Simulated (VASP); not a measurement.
# HfO2: formation energy of Mg on the O site, part 4 of 11

Wanted: what Mg on the O site costs in HfO2 and how the lattice relaxes round it. The start is a cell from a database of measured crystal structures.

VASP 6.6.1, plane waves and PAW; the level of theory is named at each step.

So far. Step 2 (Relaxing the host crystal): The run ended after 3 ionic steps, 0.024 eV below its first step, once forces and stress met EDIFFG = -0.02. Step 4 (The supercell without the defect): The perfect cell has a gap of 3.77 eV on this mesh, with its valence-band top at 4.542 eV, and charged states follow.

**5. Reference Mg**

This step: PBE; plane waves and PAW (Mg) (VASP 6.6.1).

System of this step: Mg. Symmetry: P6_3/mmc, No. 194, hexagonal system. The conventional cell has a = 3.210 Å, b = 3.210 Å, c = 5.213 Å, α = 90.00°, β = 90.00°, γ = 120.00°. Nearest to Mg lie 12 Mg at 3.20 to 3.21 Å.

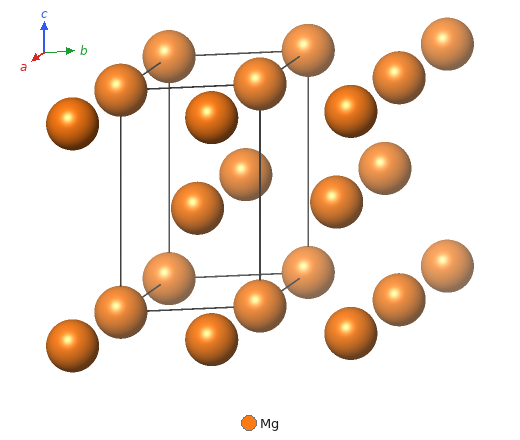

The cell of this step (magnesium orange). 2×2×1 cells are drawn. Some periodic images of atoms are drawn too.

The reference for Mg is its crystal, relaxed at the cutoff of the large cell.

File INCAR:

```
SYSTEM = Mg
PREC = Normal
ENCUT = 400
EDIFF = 1E-05
NELM = 120
ISMEAR = 1
SIGMA = 0.1
LREAL = Auto
ALGO = Fast
GGA = PE
NBANDS = 8
LORBIT = 11
LWAVE = .FALSE.
LCHARG = .FALSE.
KPAR = 4
IBRION = 2
NSW = 25
ISIF = 3
EDIFFG = -0.02
POTIM = 0.4
```

File POSCAR:

```
Mg
1.0
    3.2100000000      0.0000000000      0.0000000000
   -1.6050000000      2.7799415461      0.0000000000
    0.0000000000      0.0000000000      5.2130400000
Mg
2
Direct
    0.0000000000      0.0000000000      0.0000000000
    0.3333333333      0.6666666667      0.5000000000
```

File KPOINTS:

```
Automatic mesh
0
Gamma
10 10 5
0 0 0
```

Potentials, in the order of the species: Mg (PBE family, release 64).

Started as:

```sh
$ mpirun -np 4 vasp_std
```

What it wrote:

```text
[banner, memory and clock lines left out]
running    4 mpi-ranks, on    1 nodes
 distrk:  each k-point on    1 cores,    4 groups
 distr:  one band on    1 cores,    1 groups

 POSCAR found type information on POSCAR Mg
 POSCAR found :  1 types and       2 ions
|                                                                             |
|               ----> ADVICE to this user running VASP <----                  |
|                                                                             |
|     You have a (more or less) 'small supercell' and for smaller cells       |
|     it is recommended to use the reciprocal-space projection scheme!        |
|     The real-space optimization is not efficient for small cells and it     |
|     is also less accurate ...                                               |
|     Therefore, set LREAL=.FALSE. in the INCAR file.                         |
|                                                                             |

 LDA part: xc-table for (Slater+PW92), standard interpolation
 POSCAR, INCAR and KPOINTS ok, starting setup
 FFT: planning ... GRIDC
 FFT: planning ... GRID_SOFT
 FFT: planning ... GRID
 WAVECAR not read
 entering main loop
       N       E                     dE             d eps       ncg     rms          rms(c)
DAV:   1    -0.100463278269E+01   -0.10046E+01   -0.12123E+03   696   0.274E+02
DAV:   2    -0.300451617277E+01   -0.19999E+01   -0.19653E+01   928   0.199E+01
DAV:   3    -0.301352653621E+01   -0.90104E-02   -0.90070E-02   912   0.173E+00
DAV:   4    -0.301354331909E+01   -0.16783E-04   -0.16783E-04   968   0.643E-02
DAV:   5    -0.301354338921E+01   -0.70126E-07   -0.69861E-07   920   0.245E-03    0.958E-01
RMM:   6    -0.300748957204E+01    0.60538E-02   -0.54560E-04   672   0.208E-01    0.613E-01
RMM:   7    -0.299998923743E+01    0.75003E-02   -0.22665E-03   672   0.391E-01    0.335E-02
 curvature:   0.00 expect dE= 0.000E+00 dE for cont linesearch  0.000E+00
 trial: gam= 0.00000 g(F)=  0.000E+00 g(S)=  0.285E-02 ort = 0.000E+00 (trialstep = 0.100E+01)
 search vector abs. value=  0.285E-02
 bond charge predicted
       N       E                     dE             d eps       ncg     rms          rms(c)
DAV:   1    -0.300268130829E+01   -0.26727E-02   -0.57018E-03   920   0.335E-01    0.413E-02
RMM:   2    -0.300265928185E+01    0.22026E-04   -0.28665E-05   593   0.333E-02    0.258E-02
RMM:   3    -0.300264438086E+01    0.14901E-04   -0.58846E-06   422   0.133E-02    0.894E-04
RMM:   4    -0.300264433153E+01    0.49330E-07   -0.28327E-07   310   0.364E-03
   2 F= -.30026443E+01 E0= -.30018951E+01  d E =-.263630E-02
 ZBRENT: can't locate minimum, use default step
 trial-energy change:   -0.002636  1 .order   -0.002613   -0.002847   -0.002378
 step:   4.0000(harm=  6.0699)  dis= 0.00000  next Energy=    -3.008649 (dE=-0.864E-02)
 bond charge predicted
       N       E                     dE             d eps       ncg     rms          rms(c)
DAV:   1    -0.300541271467E+01   -0.27683E-02   -0.51712E-02   880   0.103E+00    0.994E-02
RMM:   2    -0.300529083785E+01    0.12188E-03   -0.24187E-04   668   0.976E-02    0.628E-02
RMM:   3    -0.300519559732E+01    0.95241E-04   -0.35860E-05   670   0.343E-02    0.224E-03
RMM:   4    -0.300519539155E+01    0.20577E-06   -0.18384E-06   408   0.912E-03
   3 F= -.30051954E+01 E0= -.30052360E+01  d E =-.518736E-02
[...]
4 F= -.30056643E+01 E0= -.30054938E+01  d E =-.565623E-02
[...]
5 F= -.30071985E+01 E0= -.30072036E+01  d E =-.153428E-02
[...]
6 F= -.30073340E+01 E0= -.30073696E+01  d E =-.166978E-02
[...]
7 F= -.30078467E+01 E0= -.30078593E+01  d E =-.512676E-03
 trial-energy change:   -0.000513  1 .order   -0.000517   -0.000663   -0.000371
 step:   1.5762(harm=  1.5762)  dis= 0.00000  next Energy=    -3.008086 (dE=-0.752E-03)
 bond charge predicted
       N       E                     dE             d eps       ncg     rms          rms(c)
DAV:   1    -0.300812284475E+01   -0.27377E-03   -0.15297E-03   880   0.187E-01    0.125E-02
RMM:   2    -0.300811929164E+01    0.35531E-05   -0.50930E-06   381   0.155E-02
   8 F= -.30081193E+01 E0= -.30081001E+01  d E =-.785250E-03
 curvature:  -0.79 expect dE=-0.952E-05 dE for cont linesearch -0.626E-05
 trial: gam=-0.08304 g(F)=  0.350E-47 g(S)=  0.121E-04 ort = 0.870E-04 (trialstep = 0.871E+00)
 search vector abs. value=  0.420E-05
 reached required accuracy - stopping structural energy minimisation
```

Run time: 5.2 s. Hardware: 4 MPI ranks of AMD EPYC 7R43, shared host; peak memory 0.41 GiB; 19 s of CPU time.

OUTCAR, selected parts (step 5):

```text
   k-points           NKPTS =     42   k-points in BZ     NKDIM =     42   number of bands    NBANDS=      8

   ENCUT  =  400.0 eV  29.40 Ry    5.42 a.u.   5.23  5.23  8.50*2*pi/ulx,y,z

   NELECT =       4.0000    total number of electrons

 E-fermi :   2.6819

 k-point     1 :       0.0000    0.0000    0.0000
  band No.  band energies     occupation
      1      -4.2959      2.00000
      2       0.8092      2.00000
      3       1.1265      2.00000
      4      13.9226      0.00000
      5      13.9226      0.00000
      6      14.1150      0.00000
      7      14.1150      0.00000
      8      14.2409      0.00000

  Total        0.0054385      0.0054385      0.0237883      0.0000000      0.0000000     -0.0000000
  in kB        0.1902668      0.1902668      0.8322364      0.0000000      0.0000000     -0.0000000
  external PRESSURE =       0.4042567 kB  Pullay stress =       0.0000000 kB

 POSITION                                       TOTAL-FORCE (eV/Angst)
 -----------------------------------------------------------------------------------
     -0.00000      0.00000      0.00000         0.000000      0.000000      0.000000
     -0.00000      1.82530      2.64532        -0.000000     -0.000000      0.000000
 -----------------------------------------------------------------------------------
    total drift:                               -0.000000      0.000000      0.000000

  FREE ENERGIE OF THE ION-ELECTRON SYSTEM (eV)
  ---------------------------------------------------
  free  energy   TOTEN  =        -3.0081192916 eV

  energy  without entropy=       -3.0080616002  energy(sigma->0) =       -3.00810006

[... 1 part as in an earlier step ...]

[... 15 further parts left out ...]
```

CONTCAR:

```
Mg
   1.00000000000000
     3.1615068187616644    0.0000000000000000    0.0000000000000000
    -1.5807534093808322    2.7379452192394700   -0.0000000000000000
     0.0000000000000000   -0.0000000000000000    5.2906433376548172
  Mg
     2
Direct
     0.0000000000000000    0.0000000000000000    0.0000000000000000
     0.3333333332999970    0.6666666667000030    0.5000000000000000
```

The k-mesh is coarse for a metal. The run keeps the 24 symmetry operations of its start, so it cannot find a distortion of lower symmetry.

Relaxation path:

| step | energy less that of the first step (eV) | largest force (eV/Å) | pressure (GPa) | volume (Å³) |
| --- | --- | --- | --- | --- |
| 1 | 0.0000 | 0.0000 | -0.55 | 46.52 |
| 2 | -0.0026 | 0.0000 | -0.20 | 46.09 |
| 3 | -0.0052 | 0.0000 | 0.84 | 44.81 |
| 4 | -0.0057 | 0.0000 | 0.44 | 45.30 |
| 5 | -0.0072 | 0.0000 | 0.44 | 45.27 |
| 6 | -0.0073 | 0.0000 | 0.45 | 45.26 |
| 7 | -0.0078 | 0.0000 | 0.25 | 45.50 |
| 8 | -0.0081 | 0.0000 | 0.04 | 45.80 |

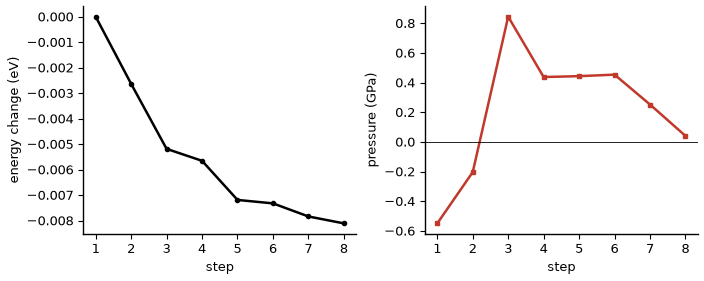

Energy and pressure along the relaxation.

```csv
"conventional cell, symmetrised",before,after,change
a (Å),3.210,3.162,-1.5 %
b (Å),3.210,3.162,-1.5 %
c (Å),5.213,5.291,+1.5 %
volume (Å³/atom),23.26,22.90,-1.6 %
```

Final coordinates:

```xyz
2
Lattice="3.1615 0.0000 0.0000 -1.5808 2.7379 0.0000 0.0000 0.0000 5.2906" Properties=species:S:1:pos:R:3 pbc="T T T"
Mg    0.0000    0.0000    0.0000
Mg    0.0000    1.8253    2.6453
```

Numbers from this step:

- electronic steps: 29
- electrons: 4
- free energy (TOTEN): -3.008 eV
- Fermi energy: 2.682 eV
- metallic: yes

The run ended after 8 ionic steps, 0.008 eV below its first step, once forces and stress met EDIFFG = -0.02.

Energy at zero smearing: -3.00810 eV.

**6. Relaxing the atoms**

This step: PBE, spin-polarised, with small moments to start from; plane waves and PAW (O) (VASP 6.6.1).

System of this step: O2. The cell holds 2 atoms: 2 O. Cell: a = 11.000 Å, b = 11.500 Å, c = 14.000 Å, α = 90.0°, β = 90.0°, γ = 90.0°. Vacuum lies along a, b and c.

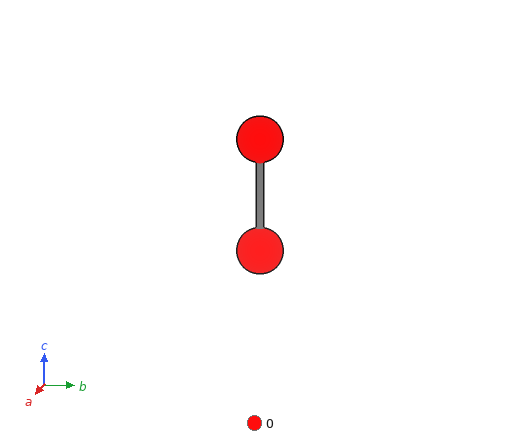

The cell of this step (oxygen red).

The reference for O is the O2 molecule, relaxed in a box at the cutoff of the large cell.

File INCAR:

```
SYSTEM = O
PREC = Normal
ENCUT = 400
EDIFF = 1E-05
NELM = 120
ISMEAR = 0
SIGMA = 0.01
LREAL = Auto
ALGO = Fast
GGA = PE
NBANDS = 13
ISPIN = 2
MAGMOM = 1 1
LORBIT = 11
LWAVE = .FALSE.
LCHARG = .FALSE.
NCORE = 4
IBRION = 2
NSW = 20
ISIF = 2
EDIFFG = -0.03
POTIM = 0.4
MAXMIX = 40
ISYM = 0
```

File POSCAR:

```
O
1.0
   11.0000000000      0.0000000000      0.0000000000
    0.0000000000     11.5000000000      0.0000000000
    0.0000000000      0.0000000000     14.0000000000
O
2
Direct
    0.5000000000      0.5000000000      0.4567857100
    0.5000000000      0.5000000000      0.5432142900
```

File KPOINTS:

```
Automatic mesh
0
Gamma
1 1 1
0 0 0
```

The projector-augmented-wave data sets are O (PBE family, release 64).

Started as:

```sh
$ mpirun -np 4 vasp_gam
```

What it wrote:

```text
[banner, memory and clock lines left out]
running    4 mpi-ranks, on    1 nodes
 distrk:  each k-point on    4 cores,    1 groups
 distr:  one band on    4 cores,    1 groups

 POSCAR found type information on POSCAR O
 POSCAR found :  1 types and       2 ions
 [... a notice as in an earlier step ...]

 LDA part: xc-table for (Slater+PW92), standard interpolation
 POSCAR, INCAR and KPOINTS ok, starting setup
 FFT: planning ... GRIDC
 FFT: planning ... GRID_SOFT
 FFT: planning ... GRID
 WAVECAR not read
 entering main loop
       N       E                     dE             d eps       ncg     rms          rms(c)
DAV:   1     0.137408471775E+03    0.13741E+03   -0.24176E+03    68   0.394E+02
DAV:   2     0.357061673099E+02   -0.10170E+03   -0.98431E+02    99   0.785E+01
DAV:   3    -0.612313484703E+01   -0.41829E+02   -0.41374E+02    80   0.804E+01
DAV:   4    -0.974656348182E+01   -0.36234E+01   -0.36229E+01    52   0.259E+01
DAV:   5    -0.979846142532E+01   -0.51898E-01   -0.51898E-01    88   0.301E+00    0.649E+00
RMM:   6    -0.947648802277E+01    0.32197E+00   -0.10810E+00    52   0.796E+00    0.309E+00
RMM:   7    -0.981791025783E+01   -0.34142E+00   -0.21004E-01    52   0.365E+00    0.156E+00
RMM:   8    -0.982326218950E+01   -0.53519E-02   -0.17657E-01    52   0.285E+00    0.411E-01
RMM:   9    -0.983618900232E+01   -0.12927E-01   -0.16816E-02    52   0.978E-01    0.243E-01
RMM:  10    -0.983833285467E+01   -0.21439E-02   -0.49691E-03    52   0.529E-01    0.819E-02
RMM:  11    -0.983850089668E+01   -0.16804E-03   -0.88366E-04    54   0.176E-01    0.308E-02
RMM:  12    -0.983867057502E+01   -0.16968E-03   -0.32882E-04    52   0.111E-01    0.238E-02
RMM:  13    -0.983881065198E+01   -0.14008E-03   -0.77039E-05    52   0.520E-02    0.858E-03
RMM:  14    -0.983885749607E+01   -0.46844E-04   -0.19157E-05    43   0.298E-02    0.533E-03
RMM:  15    -0.983898672633E+01   -0.12923E-03   -0.89833E-06    41   0.167E-02    0.312E-03
RMM:  16    -0.983905985572E+01   -0.73129E-04   -0.47039E-06    39   0.101E-02    0.238E-03
RMM:  17    -0.983912972639E+01   -0.69871E-04   -0.60529E-06    40   0.118E-02    0.219E-03
RMM:  18    -0.983917532464E+01   -0.45598E-04   -0.35991E-06    38   0.754E-03    0.120E-03
RMM:  19    -0.983918584509E+01   -0.10520E-04   -0.13049E-06    34   0.475E-03    0.760E-04
RMM:  20    -0.983919859995E+01   -0.12755E-04   -0.86341E-07    35   0.475E-03    0.462E-04
RMM:  21    -0.983921387338E+01   -0.15273E-04   -0.81762E-07    33   0.440E-03    0.508E-04
RMM:  22    -0.983922343124E+01   -0.95579E-05   -0.56227E-07    32   0.402E-03
   1 F= -.98392234E+01 E0= -.98392234E+01  d E =-.983922E+01  mag=     2.0000
 curvature:   0.00 expect dE= 0.000E+00 dE for cont linesearch  0.000E+00
 trial: gam= 0.00000 g(F)=  0.281E+00 g(S)=  0.000E+00 ort = 0.000E+00 (trialstep = 0.100E+01)
 search vector abs. value=  0.281E+00
 bond charge predicted
       N       E                     dE             d eps       ncg     rms          rms(c)
DAV:   1    -0.940287791354E+01    0.43634E+00   -0.66246E+01    72   0.605E+01    0.306E+00
RMM:   2    -0.938967654075E+01    0.13201E-01   -0.11054E+00    52   0.824E+00    0.903E-01
RMM:   3    -0.943796525481E+01   -0.48289E-01   -0.83079E-02    52   0.235E+00    0.400E-01
RMM:   4    -0.944704288519E+01   -0.90776E-02   -0.27465E-02    52   0.116E+00    0.289E-01
RMM:   5    -0.944895042809E+01   -0.19075E-02   -0.75325E-03    52   0.629E-01    0.437E-02
RMM:   6    -0.945033401904E+01   -0.13836E-02   -0.16261E-03    52   0.288E-01    0.300E-02
RMM:   7    -0.945085211237E+01   -0.51809E-03   -0.25673E-04    54   0.100E-01    0.272E-02
RMM:   8    -0.945099017571E+01   -0.13806E-03   -0.86543E-05    52   0.605E-02    0.445E-03
RMM:   9    -0.945111551767E+01   -0.12534E-03   -0.10723E-05    41   0.221E-02    0.461E-03
RMM:  10    -0.945118515786E+01   -0.69640E-04   -0.11359E-05    41   0.195E-02    0.301E-03
RMM:  11    -0.945121885264E+01   -0.33695E-04   -0.21653E-06    39   0.879E-03    0.133E-03
RMM:  12    -0.945123989145E+01   -0.21039E-04   -0.91460E-07    36   0.542E-03    0.839E-04
RMM:  13    -0.945124745117E+01   -0.75597E-05   -0.93222E-07    35   0.509E-03
   2 F= -.94512475E+01 E0= -.94512475E+01  d E =0.387976E+00  mag=     2.0000
[...]
3 F= -.98615979E+01 E0= -.98615979E+01  d E =-.223745E-01  mag=     2.0000
 curvature:  -0.12 expect dE=-0.399E-04 dE for cont linesearch -0.399E-04
 ZBRENT: interpolating
 opt :   0.1653  next Energy=    -9.861625 (dE=-0.224E-01)
 bond charge predicted
       N       E                     dE             d eps       ncg     rms          rms(c)
DAV:   1    -0.986163394577E+01   -0.39656E-04   -0.21738E-03    67   0.354E-01    0.155E-02
RMM:   2    -0.986163647971E+01   -0.25339E-05   -0.38447E-05    45   0.448E-02
   4 F= -.98616365E+01 E0= -.98616365E+01  d E =-.224130E-01  mag=     2.0000
 curvature:  -0.08 expect dE=-0.622E-06 dE for cont linesearch -0.622E-06
 trial: gam= 0.00000 g(F)=  0.752E-05 g(S)=  0.000E+00 ort =-0.145E-02 (trialstep = 0.833E+00)
 search vector abs. value=  0.752E-05
 reached required accuracy - stopping structural energy minimisation
```

Run time: 26 s. Hardware: 4 MPI ranks; peak memory 0.97 GiB.

OUTCAR, selected parts (step 6):

```text
   k-points           NKPTS =      1   k-points in BZ     NKDIM =      1   number of bands    NBANDS=     13

   ENCUT  =  400.0 eV  29.40 Ry    5.42 a.u.  17.94 18.75 22.83*2*pi/ulx,y,z

   NELECT =      12.0000    total number of electrons

 E-fermi :  -6.8546

 spin component 1
 k-point     1 :       0.0000    0.0000    0.0000
  band No.  band energies     occupation
    ...
      3     -13.4197      1.00000
      4     -13.2688      1.00000
      5     -13.2672      1.00000
      6      -6.9574      1.00000
      7      -6.9556      1.00000
      8      -0.2972      0.00000
      9       0.3864      0.00000
     10       0.5573      0.00000
     11       0.8384      0.00000
     12       0.9253      0.00000
    ...

 spin component 2
 k-point     1 :       0.0000    0.0000    0.0000
  band No.  band energies     occupation
      1     -31.2926      1.00000
      2     -18.8619      1.00000
      3     -12.4922      1.00000
      4     -11.4244      1.00000
      5     -11.4235      1.00000
      6      -4.6824      0.00000
      7      -4.6814      0.00000
      8      -0.1882      0.00000
      9       0.5472      0.00000
     10       0.6140      0.00000
    ...

  Total       -1.5470428     -1.5099936     -1.1886237      0.0000024     -0.0000021     -0.0000000
  in kB       -1.3995691     -1.3660517     -1.0753168      0.0000021     -0.0000019     -0.0000000
  external PRESSURE =      -1.2803125 kB  Pullay stress =       0.0000000 kB

 POSITION                                       TOTAL-FORCE (eV/Angst)
 -----------------------------------------------------------------------------------
      5.50000      5.75000      6.38282         0.000001     -0.000000      0.009873
      5.50000      5.75000      7.61718        -0.000001      0.000000     -0.009873
 -----------------------------------------------------------------------------------
    total drift:                               -0.000012      0.000013      0.000154

  FREE ENERGIE OF THE ION-ELECTRON SYSTEM (eV)
  ---------------------------------------------------
  free  energy   TOTEN  =        -9.8616364797 eV

  energy  without entropy=       -9.8616364797  energy(sigma->0) =       -9.86163648

 magnetization (x)
# of ion       s       p       d       tot
------------------------------------------
    1        0.010   0.805   0.000   0.815
    2        0.010   0.805   0.000   0.815
--------------------------------------------------
tot          0.020   1.609   0.000   1.629

[... 1 part as in an earlier step ...]

[... 7 further parts left out ...]
```

Relaxation path:

| step | energy less that of the first step (eV) | largest force (eV/Å) |
| --- | --- | --- |
| 1 | 0.0000 | 1.9082 |
| 2 | 0.3880 | 5.7787 |
| 3 | -0.0224 | 0.0648 |
| 4 | -0.0224 | 0.0099 |

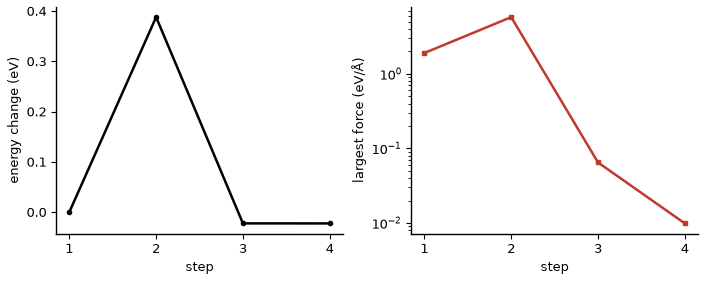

Energy and largest force along the relaxation.

The atoms that moved most (Å):

```csv
atom,dx,dy,dz,length
O1,0.000,0.000,-0.012,0.012
O2,0.000,0.000,0.012,0.012
```

The relaxed structure:

```xyz
2
Lattice="11.0000 0.0000 0.0000 0.0000 11.5000 0.0000 0.0000 0.0000 14.0000" Properties=species:S:1:pos:R:3
O     5.5000    5.7500    6.3828
O     5.5000    5.7500    7.6172
```

Numbers from this step:

| Property | Result |
| --- | --- |
| electronic steps | 48 |
| electrons | 12 |
| free energy (TOTEN) | -9.862 eV |
| moment of the cell, from the last line of the log | 2 μB |
| gap between the highest filled and lowest empty level | 2.273 eV |

Spin moment in the PAW sphere by atom:

| atom | spin moment in the PAW sphere (μB) |
| --- | --- |
| O1 | 0.815 |
| O2 | 0.815 |

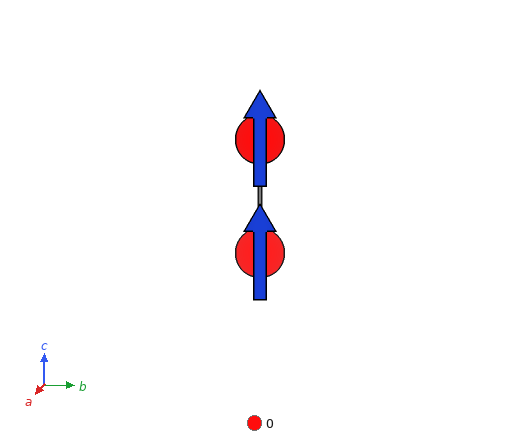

Spin moment in the PAW sphere as arrows, the longest 0.815 μB. Up and down stand for the sign. Arrows give size and sign along the axis of quantisation, drawn up and down the page.

The run ended after 4 ionic steps, 0.022 eV below its first step, once the forces on the free atoms met EDIFFG = -0.03.

Energy at zero smearing: -9.86164 eV.

(Continued in part 5 of 11.)

[Lines on the potential files, build, host, timing and source positions are cut from VASP's logs without a mark.]

[Logs are printed without paths, hosts, clocks, repeated set-up lines and the standing remarks that a program may print on its own settings, such as how far it seeks lower states.]

[Hosts, paths, dates, database ids (printed as entryN), source tags and the programs' standing remarks are cut or masked in the printed files.]

[Runs that stopped without an error message from VASP are left out.]

[In band tables of VASP the shares of atoms and orbitals are scaled to a sum of 1 inside the atoms' spheres.]
